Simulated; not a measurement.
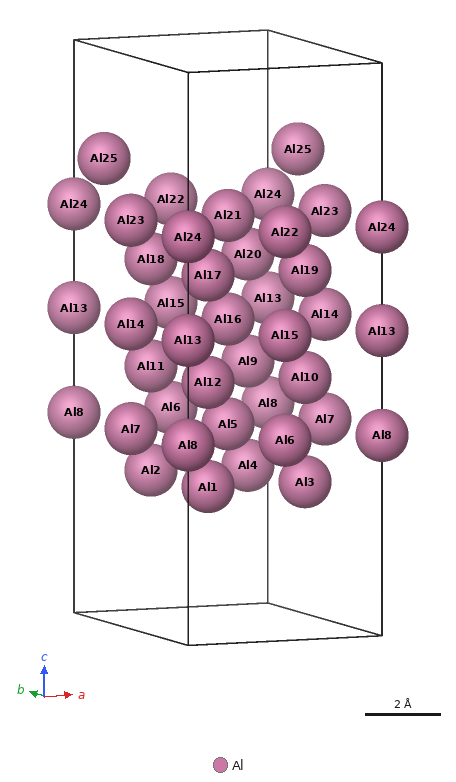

Figure 1. The input geometry (spheres-only view of the cell of the calculation, with the vacuum cut short, seen slightly off an axis; atoms are numbered from 1 in the order of the input). An atom can appear more than once, as a periodic image.

# Geometry relaxation of Al (part 1 of 2)

Al (slab, 25 atoms in the cell), computed with DFT PBE+D3(BJ), scalar-relativistic, plane waves, PAW, no spin polarisation.

The structure derives from an entry of the Crystallography Open Database. The input holds or restrains some coordinates. Forces given for the steps count only the free coordinates. It belongs to a series of runs on one base structure; here: Al put near a bridge Al-Al site. Figures and captions count atoms from 1; the log counts them from 0 in places.

Input:
```yaml
crystal:
  lattice:
    - [5.6324246406, 0.0, 0.0]
    - [0.0, 7.9654513158, 0.0]
    - [0.0, 0.0, 26.0405308008]
  atoms:
    - { symbol: Al, position: [0.25, 0.25, 0.3264142373] }
    - { symbol: Al, position: [0.25, 0.75, 0.3264142373] }
    - { symbol: Al, position: [0.75, 0.25, 0.3264142373] }
    - { symbol: Al, position: [0.75, 0.75, 0.3264142373] }
    - { symbol: Al, position: [0.5, 0.5, 0.3804878724] }
    - { symbol: Al, position: [0.5, 0.0, 0.3804878724] }
    - { symbol: Al, position: [0.0, 0.5, 0.3804878724] }
    - { symbol: Al, position: [0.0, 0.0, 0.3804878724] }
    - { symbol: Al, position: [0.75, 0.75, 0.4345615075] }
    - { symbol: Al, position: [0.75, 0.25, 0.4345615075] }
    - { symbol: Al, position: [0.25, 0.75, 0.4345615075] }
    - { symbol: Al, position: [0.25, 0.25, 0.4345615075] }
    - { symbol: Al, position: [0.0, 0.0, 0.4891298101] }
    - { symbol: Al, position: [0.0, 0.5, 0.4891298101] }
    - { symbol: Al, position: [0.5, 0.0, 0.4891298101] }
    - { symbol: Al, position: [0.5, 0.5, 0.4891298101] }
    - { symbol: Al, position: [0.25, 0.25, 0.5457253398] }
    - { symbol: Al, position: [0.25, 0.75, 0.5457253398] }
    - { symbol: Al, position: [0.75, 0.25, 0.5457253398] }
    - { symbol: Al, position: [0.75, 0.75, 0.5457253398] }
    - { symbol: Al, position: [0.5, 0.5, 0.5967133376] }
    - { symbol: Al, position: [0.5, 0.0, 0.5967133376] }
    - { symbol: Al, position: [0.0, 0.5, 0.5967133376] }
    - { symbol: Al, position: [0.0, 0.0, 0.5967133376] }
    - { symbol: Al, position: [0.0106526059, 0.7543939758, 0.6520117496] }
basis:
  ecutwfc: 420
kpoints:
  mp_grid: { grid: [5, 4, 1] }
hamiltonian:
  xc: pbe
  dispersion: d3bj
scf:
  occupations: { method: gaussian, width: 0.1 }
output:
  forces: true
  eigenvalues: true
  write_density: true
  write_potential: true
  elf: true
  volumetric_format: npy
relax:
  adjacent_minimum: "off"
  f_tol: 0.02
  max_steps: 70
  constraints: [{ sites: [0, 1, 2, 3, 4, 5, 6, 7, 8, 9, 10, 11] }]
efield:
  axis: 3
  dipole_correction: true
  ramp_width: 0.04
```

Launched with:
```bash
dft run input.yaml --threads 4 --pin off --max-ram 10240MiB --backend cpu --events-out ev --progress --plain --runs-dir out
```

The program's output:
```
Engine: dft, x86_64-unknown-linux-gnu
Pseudopotentials: kind: paw
Pseudopotential: Al, paw, valence charge 3, recommended cutoff 420 eV (normal), Al.paw
Functional definition: PBE
  parameter kappa = 0.804
  parameter beta = 0.06672455060314922
  exchange = pbe_x(kappa = kappa, mu = beta*pi^2/3)
  correlation = pbe_c(beta = beta)
Crystal: 25 atoms, lattice volume = 1168.303 Å³
Basis set: ecut = 420 eV, 22887 PW (Γ), exchange–correlation on 80×108×360 points (8 copies of the dense FFT grid, shifted against one another)
Bands: 63, of which v1, the nominal top of the filled ones, is band 38 counted from 1 (37 counted from 0)
Symmetry: 1 space group operations
Space group: P1 (ITA 1), of the structure as read, at distance tolerance 1.1e-4 Å
k-points: 11 of 20 (time reversal used)
Non-local potential: Al, projectors of the file, l = 0: 2, l = 1: 2, l = 2: 1
PAW form: soft (Blöchl's): semilocal exchange-correlation on the pseudo side does not see the compensation charge
PAW one-centre angular grid: Al, 110 points (default); XC on 64 Gauss nodes
Initial density: superposition of atomic densities (neutral atoms: chi_scale 0, normalization atom), corrected by the library's trained network
Initial wavefunctions: pseudopotential atomic-orbital guess
Functional: x = pbe(κ = 0.804, μ = 0.2195149727645171), c = pbe(β = 0.06672455060314922)
SCF iter   1: F=—  HF=-13437.283624 eV  |F-HF|=—  |Δ(HF+E_count)|=         —  Δρ=1.29e-3  dr2=7.94e-2  ethr=1.77e-3  p=0.005 e·Å  D=7.18e-4 V/Å  ΔV_dip=-0.02 eV  dr2_dipole=1.17e-2  V_vac-E_F(+/−)=3.97/3.99 eV  ⟨swp⟩=11.9  Hψ=4561  notcnv=0  defer=10
efield: sawtooth ramp at fractional position 0.9692 (placed from the atoms, in the widest stretch of the axis that holds none; the zero of the levels goes with the place), width 0.0400; the density the first Hamiltonian is built on has a dipole p = 0.005 e·Å; the dipole correction subtracts the counter field D = 7.18e-4 V/Å, which shifts the + side's vacuum level by -0.02 eV against the − side's; the planar-averaged density in the ramp window peaks in size at 5.0e-6 e/Å³
preconditioner: auto → LDOS  [metal: Δε(μ)=0.071 eV  Ē_g=6.248 eV  σ=0.100 eV  W_gap=0.37  n_scr=108 (ndim 8)  ℏωp=9.4 eV  f_vac=0.529  D(μ)=16.40/eV (n_scr^D=82)  β→1.0]
SCF iter   2: F=—  HF=-13437.281518 eV  |F-HF|=—  |Δ(HF+E_count)|=   2.11e-3  Δρ=4.25e-4  dr2=3.90e-3  ethr=1.06e-4  p=-0.006 e·Å  D=-8.72e-4 V/Å  ΔV_dip=0.02 eV  dr2_dipole=2.22e-4  V_vac-E_F(+/−)=4.02/3.99 eV  ⟨swp⟩=2.6  Hψ=1213  notcnv=0  defer=29
SCF iter   3: F=—  HF=-13437.282826 eV  |F-HF|=—  |Δ(HF+E_count)|=   1.31e-3  Δρ=1.41e-4  dr2=9.31e-4  ethr=5.20e-6  p=-0.005 e·Å  D=-7.52e-4 V/Å  ΔV_dip=0.02 eV  dr2_dipole=3.58e-5  V_vac-E_F(+/−)=4.02/4.00 eV  ⟨swp⟩=2.0  Hψ=910  notcnv=0  defer=29
SCF iter   4: F=—  HF=-13437.282812 eV  |F-HF|=—  |Δ(HF+E_count)|=   1.37e-5  Δρ=5.04e-5  dr2=1.39e-4  ethr=1.24e-6  p=-0.006 e·Å  D=-9.07e-4 V/Å  ΔV_dip=0.02 eV  dr2_dipole=5.47e-6  V_vac-E_F(+/−)=4.02/3.99 eV  ⟨swp⟩=2.5  Hψ=975  notcnv=0  defer=29
SCF iter   5: F=—  HF=-13437.282823 eV  |F-HF|=—  |Δ(HF+E_count)|=   1.11e-5  Δρ=1.33e-5  dr2=1.01e-5  ethr=1.85e-7  p=-0.006 e·Å  D=-9.46e-4 V/Å  ΔV_dip=0.02 eV  dr2_dipole=2.13e-7  V_vac-E_F(+/−)=4.02/3.99 eV  ⟨swp⟩=2.7  Hψ=904  notcnv=0  defer=29
SCF iter   6: F=-13437.282825 eV  HF=-13437.282825 eV  |F-HF|=4.31e-7  |Δ(HF+E_count)|=   2.12e-6  Δρ=3.23e-6  dr2=8.78e-7  ethr=1.33e-8  p=-0.006 e·Å  D=-9.49e-4 V/Å  ΔV_dip=0.02 eV  dr2_dipole=9.79e-8  V_vac-E_F(+/−)=4.02/3.99 eV  ⟨swp⟩=43.6  Hψ=7982  notcnv=0
SCF 1 converged in 6 iterations: F = -13437.282825 eV  dr2 = 8.78e-7
  greatest PAW one-centre occupation: 0.535 electrons in one spin orbital (limit 2), on the Al atom at site 24 (counted from 0), in its partial waves of l = 0
relax step   1: F+E_penalty+E_count = -13437.28282483 eV  Δ(F+E_penalty+E_count) = +0.000e0 eV  max|allowed force component| = 1.177e0 eV/Å  Δτ_max = 0.0000 Å  (6 SCF iters, dr2 threshold 1.00e-5 eV, accepted)
Initial density: handed on by an earlier stage of this run
Initial wavefunctions: those handed on with the density
iter 1 solved again at ethr=1.83e-4 eV; its pass at ethr=3.10e-3 eV (dr2=1.37e-1 eV) is discarded
SCF iter   1: F=—  HF=-13437.474068 eV  |F-HF|=—  |Δ(HF+E_count)|=         —  Δρ=1.56e-3  dr2=1.31e-1  ethr=1.83e-4  p=-0.006 e·Å  D=-9.49e-4 V/Å  ΔV_dip=0.02 eV  dr2_dipole=4.86e-5  V_vac-E_F(+/−)=4.01/3.98 eV  ⟨swp⟩=1.0  Hψ=2419  notcnv=0  defer=165
efield: sawtooth ramp at fractional position 0.9692 (handed on by an earlier solve), width 0.0400; the density the first Hamiltonian is built on has a dipole p = -0.006 e·Å; the dipole correction subtracts the counter field D = -9.49e-4 V/Å, which shifts the + side's vacuum level by +0.02 eV against the − side's; the planar-averaged density in the ramp window peaks in size at 4.6e-8 e/Å³
preconditioner: auto → LDOS  [metal: Δε(μ)=0.006 eV  Ē_g=6.235 eV  σ=0.100 eV  W_gap=0.04  n_scr=108 (ndim 8)  ℏωp=9.4 eV  f_vac=0.528  D(μ)=16.88/eV (n_scr^D=86)  β→1.0]
SCF iter   2: F=—  HF=-13437.450074 eV  |F-HF|=—  |Δ(HF+E_count)|=   2.40e-2  Δρ=7.82e-4  dr2=1.49e-2  ethr=1.75e-4  p=-0.009 e·Å  D=-1.42e-3 V/Å  ΔV_dip=0.04 eV  dr2_dipole=8.64e-8  V_vac-E_F(+/−)=4.04/4.00 eV  ⟨swp⟩=2.1  Hψ=884  notcnv=0  defer=165
SCF iter   3: F=—  HF=-13437.449664 eV  |F-HF|=—  |Δ(HF+E_count)|=   4.10e-4  Δρ=2.40e-4  dr2=3.87e-3  ethr=1.99e-5  p=-0.006 e·Å  D=-9.94e-4 V/Å  ΔV_dip=0.03 eV  dr2_dipole=1.60e-5  V_vac-E_F(+/−)=4.02/4.00 eV  ⟨swp⟩=2.5  Hψ=1147  notcnv=0  defer=165
SCF iter   4: F=—  HF=-13437.449188 eV  |F-HF|=—  |Δ(HF+E_count)|=   4.76e-4  Δρ=9.68e-5  dr2=7.75e-4  ethr=5.16e-6  p=-0.008 e·Å  D=-1.19e-3 V/Å  ΔV_dip=0.03 eV  dr2_dipole=5.96e-7  V_vac-E_F(+/−)=4.03/4.00 eV  ⟨swp⟩=2.1  Hψ=884  notcnv=0  defer=165
SCF iter   5: F=-13437.449084 eV  HF=-13437.449107 eV  |F-HF|=2.32e-5  |Δ(HF+E_count)|=   8.08e-5  Δρ=2.03e-5  dr2=3.08e-5  ethr=1.16e-7  p=-0.008 e·Å  D=-1.27e-3 V/Å  ΔV_dip=0.03 eV  dr2_dipole=2.13e-6  V_vac-E_F(+/−)=4.04/4.00 eV  ⟨swp⟩=40.5  Hψ=8739  notcnv=0
SCF 2 converged in 5 iterations: F = -13437.449084 eV  dr2 = 3.08e-5
[... from here on the iterations of each SCF are left out, up to the last one ...]
relax step   2: F+E_penalty+E_count = -13437.44908420 eV  Δ(F+E_penalty+E_count) = -1.663e-1 eV  max|allowed force component| = 2.345e-1 eV/Å  Δτ_max = 0.1428 Å  (5 SCF iters, dr2 threshold 8.66e-5 eV, accepted)
efield: sawtooth ramp at fractional position 0.9692 (handed on by an earlier solve), width 0.0400; the density the first Hamiltonian is built on has a dipole p = -0.008 e·Å; the dipole correction subtracts the counter field D = -1.27e-3 V/Å, which shifts the + side's vacuum level by +0.03 eV against the − side's; the planar-averaged density in the ramp window peaks in size at 8.8e-8 e/Å³
preconditioner: auto → LDOS  [metal: Δε(μ)=0.023 eV  Ē_g=6.237 eV  σ=0.100 eV  W_gap=0.13  n_scr=108 (ndim 8)  ℏωp=9.4 eV  f_vac=0.529  D(μ)=17.11/eV (n_scr^D=86)  β→1.0]
SCF 3 converged in 6 iterations: F = -13437.521963 eV  dr2 = 7.09e-7
relax step   3: F+E_penalty+E_count = -13437.52196339 eV  Δ(F+E_penalty+E_count) = -7.288e-2 eV  max|allowed force component| = 2.059e-1 eV/Å  Δτ_max = 0.1940 Å  (6 SCF iters, dr2 threshold 3.44e-6 eV, accepted)
efield: sawtooth ramp at fractional position 0.9692 (handed on by an earlier solve), width 0.0400; the density the first Hamiltonian is built on has a dipole p = -0.014 e·Å; the dipole correction subtracts the counter field D = -2.22e-3 V/Å, which shifts the + side's vacuum level by +0.06 eV against the − side's; the planar-averaged density in the ramp window peaks in size at 3.9e-8 e/Å³
preconditioner: auto → LDOS  [metal: Δε(μ)=0.025 eV  Ē_g=6.240 eV  σ=0.100 eV  W_gap=0.14  n_scr=108 (ndim 8)  ℏωp=9.4 eV  f_vac=0.529  D(μ)=16.13/eV (n_scr^D=82)  β→1.0]
SCF 4 converged in 5 iterations: F = -13437.599464 eV  dr2 = 2.25e-6
relax step   4: F+E_penalty+E_count = -13437.59946421 eV  Δ(F+E_penalty+E_count) = -7.750e-2 eV  max|allowed force component| = 3.069e-1 eV/Å  Δτ_max = 0.1972 Å  (5 SCF iters, dr2 threshold 2.65e-6 eV, accepted)
efield: sawtooth ramp at fractional position 0.9692 (handed on by an earlier solve), width 0.0400; the density the first Hamiltonian is built on has a dipole p = -0.020 e·Å; the dipole correction subtracts the counter field D = -3.03e-3 V/Å, which shifts the + side's vacuum level by +0.08 eV against the − side's; the planar-averaged density in the ramp window peaks in size at 8.5e-8 e/Å³
preconditioner: auto → LDOS  [metal: Δε(μ)=0.024 eV  Ē_g=6.242 eV  σ=0.100 eV  W_gap=0.13  n_scr=108 (ndim 8)  ℏωp=9.4 eV  f_vac=0.529  D(μ)=14.95/eV (n_scr^D=72)  β→1.0]
SCF 5 converged in 5 iterations: F = -13437.692659 eV  dr2 = 2.06e-6
relax step   5: F+E_penalty+E_count = -13437.69265907 eV  Δ(F+E_penalty+E_count) = -9.319e-2 eV  max|allowed force component| = 3.210e-1 eV/Å  Δτ_max = 0.1965 Å  (5 SCF iters, dr2 threshold 7.26e-5 eV, accepted)
efield: sawtooth ramp at fractional position 0.9692 (handed on by an earlier solve), width 0.0400; the density the first Hamiltonian is built on has a dipole p = -0.024 e·Å; the dipole correction subtracts the counter field D = -3.64e-3 V/Å, which shifts the + side's vacuum level by +0.09 eV against the − side's; the planar-averaged density in the ramp window peaks in size at 6.1e-8 e/Å³
preconditioner: auto → LDOS  [metal: Δε(μ)=0.032 eV  Ē_g=6.239 eV  σ=0.100 eV  W_gap=0.18  n_scr=108 (ndim 8)  ℏωp=9.4 eV  f_vac=0.529  D(μ)=14.40/eV (n_scr^D=72)  β→1.0]
SCF 6 converged in 5 iterations: F = -13437.782777 eV  dr2 = 3.40e-6
relax step   6: F+E_penalty+E_count = -13437.78277682 eV  Δ(F+E_penalty+E_count) = -9.012e-2 eV  max|allowed force component| = 2.187e-1 eV/Å  Δτ_max = 0.1956 Å  (5 SCF iters, dr2 threshold 1.00e-4 eV, accepted)
efield: sawtooth ramp at fractional position 0.9692 (handed on by an earlier solve), width 0.0400; the density the first Hamiltonian is built on has a dipole p = -0.024 e·Å; the dipole correction subtracts the counter field D = -3.74e-3 V/Å, which shifts the + side's vacuum level by +0.10 eV against the − side's; the planar-averaged density in the ramp window peaks in size at 5.7e-8 e/Å³
preconditioner: auto → LDOS  [metal: Δε(μ)=0.008 eV  Ē_g=6.243 eV  σ=0.100 eV  W_gap=0.05  n_scr=108 (ndim 8)  ℏωp=9.4 eV  f_vac=0.529  D(μ)=14.50/eV (n_scr^D=72)  β→1.0]
SCF 7 converged in 5 iterations: F = -13437.849650 eV  dr2 = 4.17e-6
relax step   7: F+E_penalty+E_count = -13437.84964972 eV  Δ(F+E_penalty+E_count) = -6.687e-2 eV  max|allowed force component| = 1.536e-1 eV/Å  Δτ_max = 0.2000 Å  (5 SCF iters, dr2 threshold 2.22e-5 eV, accepted)
efield: sawtooth ramp at fractional position 0.9692 (handed on by an earlier solve), width 0.0400; the density the first Hamiltonian is built on has a dipole p = -0.025 e·Å; the dipole correction subtracts the counter field D = -3.90e-3 V/Å, which shifts the + side's vacuum level by +0.10 eV against the − side's; the planar-averaged density in the ramp window peaks in size at 6.7e-8 e/Å³
preconditioner: auto → LDOS  [metal: Δε(μ)=0.039 eV  Ē_g=6.253 eV  σ=0.100 eV  W_gap=0.21  n_scr=108 (ndim 8)  ℏωp=9.4 eV  f_vac=0.529  D(μ)=14.05/eV (n_scr^D=72)  β→1.0]
SCF 8 converged in 5 iterations: F = -13437.914076 eV  dr2 = 8.01e-6
relax step   8: F+E_penalty+E_count = -13437.91407633 eV  Δ(F+E_penalty+E_count) = -6.443e-2 eV  max|allowed force component| = 7.747e-2 eV/Å  Δτ_max = 0.1950 Å  (5 SCF iters, dr2 threshold 1.10e-5 eV, accepted)
efield: sawtooth ramp at fractional position 0.9692 (handed on by an earlier solve), width 0.0400; the density the first Hamiltonian is built on has a dipole p = -0.026 e·Å; the dipole correction subtracts the counter field D = -4.04e-3 V/Å, which shifts the + side's vacuum level by +0.11 eV against the − side's; the planar-averaged density in the ramp window peaks in size at 4.3e-8 e/Å³
preconditioner: auto → LDOS  [metal: Δε(μ)=0.016 eV  Ē_g=6.250 eV  σ=0.100 eV  W_gap=0.09  n_scr=108 (ndim 8)  ℏωp=9.4 eV  f_vac=0.529  D(μ)=14.84/eV (n_scr^D=72)  β→1.0]
SCF 9 converged in 6 iterations: F = -13437.928806 eV  dr2 = 3.29e-7
relax step   9: F+E_penalty+E_count = -13437.92880625 eV  Δ(F+E_penalty+E_count) = -1.473e-2 eV  max|allowed force component| = 1.073e-1 eV/Å  Δτ_max = 0.1939 Å  (6 SCF iters, dr2 threshold 1.53e-6 eV, accepted)
efield: sawtooth ramp at fractional position 0.9692 (handed on by an earlier solve), width 0.0400; the density the first Hamiltonian is built on has a dipole p = -0.026 e·Å; the dipole correction subtracts the counter field D = -3.97e-3 V/Å, which shifts the + side's vacuum level by +0.10 eV against the − side's; the planar-averaged density in the ramp window peaks in size at 2.8e-8 e/Å³
preconditioner: auto → LDOS  [metal: Δε(μ)=0.035 eV  Ē_g=6.253 eV  σ=0.100 eV  W_gap=0.19  n_scr=108 (ndim 8)  ℏωp=9.4 eV  f_vac=0.530  D(μ)=14.36/eV (n_scr^D=72)  β→1.0]
SCF 10 converged in 5 iterations: F = -13437.934664 eV  dr2 = 1.30e-6
relax step  10: F+E_penalty+E_count = -13437.93466423 eV  Δ(F+E_penalty+E_count) = -5.858e-3 eV  max|allowed force component| = 2.078e-2 eV/Å  Δτ_max = 0.0551 Å  (5 SCF iters, dr2 threshold 2.93e-6 eV, accepted)
SCF iter   1: F=—  HF=-13437.934533 eV  |F-HF|=—  |Δ(HF+E_count)|=         —  Δρ=7.69e-5  dr2=1.35e-4  ethr=2.73e-6  p=-0.025 e·Å  D=-3.93e-3 V/Å  ΔV_dip=0.10 eV  dr2_dipole=8.38e-6  V_vac-E_F(+/−)=4.13/4.03 eV  ⟨swp⟩=2.0  Hψ=1350  notcnv=0  defer=92
efield: sawtooth ramp at fractional position 0.9692 (handed on by an earlier solve), width 0.0400; the density the first Hamiltonian is built on has a dipole p = -0.025 e·Å; the dipole correction subtracts the counter field D = -3.93e-3 V/Å, which shifts the + side's vacuum level by +0.10 eV against the − side's; the planar-averaged density in the ramp window peaks in size at 2.4e-8 e/Å³
preconditioner: auto → LDOS  [metal: Δε(μ)=0.031 eV  Ē_g=6.250 eV  σ=0.100 eV  W_gap=0.17  n_scr=108 (ndim 8)  ℏωp=9.4 eV  f_vac=0.530  D(μ)=14.50/eV (n_scr^D=72)  β→1.0]
SCF iter   2: F=—  HF=-13437.934499 eV  |F-HF|=—  |Δ(HF+E_count)|=   3.36e-5  Δρ=2.40e-5  dr2=1.36e-5  ethr=1.80e-7  p=-0.025 e·Å  D=-3.93e-3 V/Å  ΔV_dip=0.10 eV  dr2_dipole=7.96e-8  V_vac-E_F(+/−)=4.13/4.03 eV  ⟨swp⟩=2.6  Hψ=1287  notcnv=0  defer=92
SCF iter   3: F=—  HF=-13437.934878 eV  |F-HF|=—  |Δ(HF+E_count)|=   3.79e-4  Δρ=7.01e-6  dr2=1.64e-6  ethr=1.81e-8  p=-0.025 e·Å  D=-3.93e-3 V/Å  ΔV_dip=0.10 eV  dr2_dipole=2.94e-10  V_vac-E_F(+/−)=4.13/4.03 eV  ⟨swp⟩=2.1  Hψ=915  notcnv=0  defer=92
SCF iter   4: F=-13437.934878 eV  HF=-13437.934878 eV  |F-HF|=8.62e-8  |Δ(HF+E_count)|=   6.08e-7  Δρ=1.80e-6  dr2=9.83e-8  ethr=1.33e-10  p=-0.025 e·Å  D=-3.93e-3 V/Å  ΔV_dip=0.10 eV  dr2_dipole=2.86e-9  V_vac-E_F(+/−)=4.13/4.03 eV  ⟨swp⟩=20.2  Hψ=6630  notcnv=0
SCF 11 converged in 4 iterations: F = -13437.934878 eV  dr2 = 9.83e-8
relax step  11: F+E_penalty+E_count = -13437.93487847 eV  Δ(F+E_penalty+E_count) = -2.142e-4 eV  max|allowed force component| = 2.504e-3 eV/Å  Δτ_max = 0.0065 Å  (4 SCF iters, accepted)
```

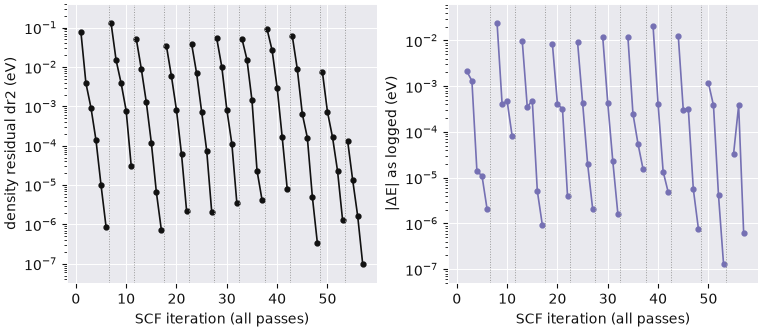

Figure 2. Convergence of the self-consistent field: density residual dr2 and size of the energy change against the SCF iteration. The dotted lines part the SCF passes of the relaxation: geometry steps, rejected trials and re-solves on a re-selected basis. The 11 passes take 4 to 6 iterations each, 57 in all.

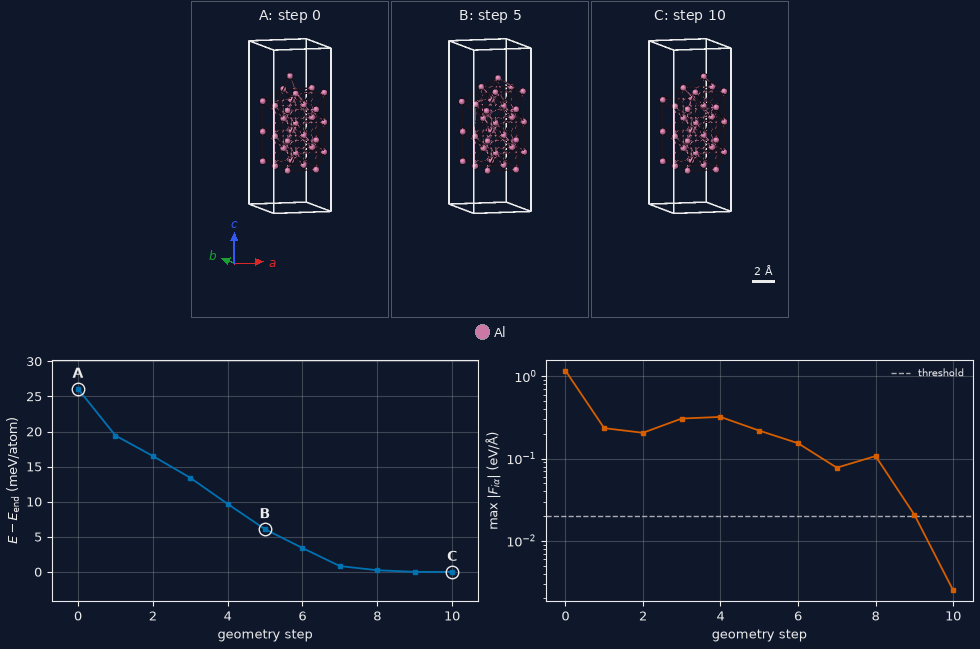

Figure 3. Frames of the restrained relaxation (ball-and-stick view of the cell of the calculation, with the vacuum cut short (origin shifted), seen slightly off an axis) above the curves, on which the letters mark them (the first geometry is step 0 here and step 1 in the log).

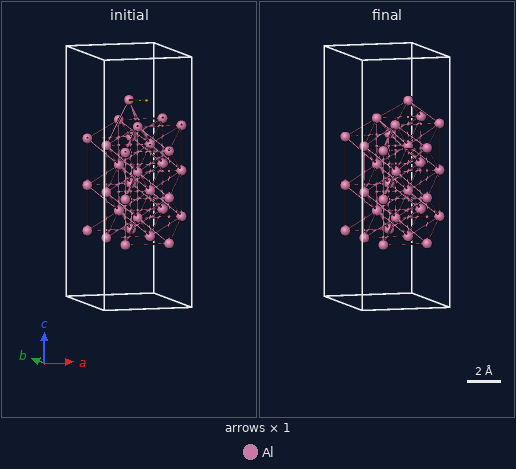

Figure 4. Before (left) and after (right) the restrained relaxation, at one scale (ball-and-stick view of the cell of the calculation, with the vacuum cut short (origin shifted), seen slightly off an axis). The yellow arrows give the displacements, at true length. The energy falls by 26.1 meV per atom in 10 geometry steps. The largest force component goes from 1.2 to 0.0025 eV/Å. The largest move is that of Al25, 1.35 Å. The cell doesn't change. Among the contacts that change: Al21–Al25 3.712 → 2.700 Å, Al22–Al25 3.674 → 2.701 Å, Al20–Al25 3.133 → 3.920 Å, Al18–Al25 3.079 → 2.781 Å. New bonds form: Al21–Al25 (3.71 → 2.70 Å), Al22–Al25 (3.67 → 2.70 Å). Among the angles that change: Al23–Al25–Al24 108.2° → 91.2°, Al18–Al25–Al23 58.7° → 62.6°. (Atoms are counted from 1 in the order of the input.)

The PBE+D3(BJ) relaxation behind this (25 atoms in its input) took 93 s of wall time on 4 threads of AMD EPYC 9R45 (Zen 5), with a peak memory of 2.1 GiB. The host was shared with other jobs. The program was a development build.
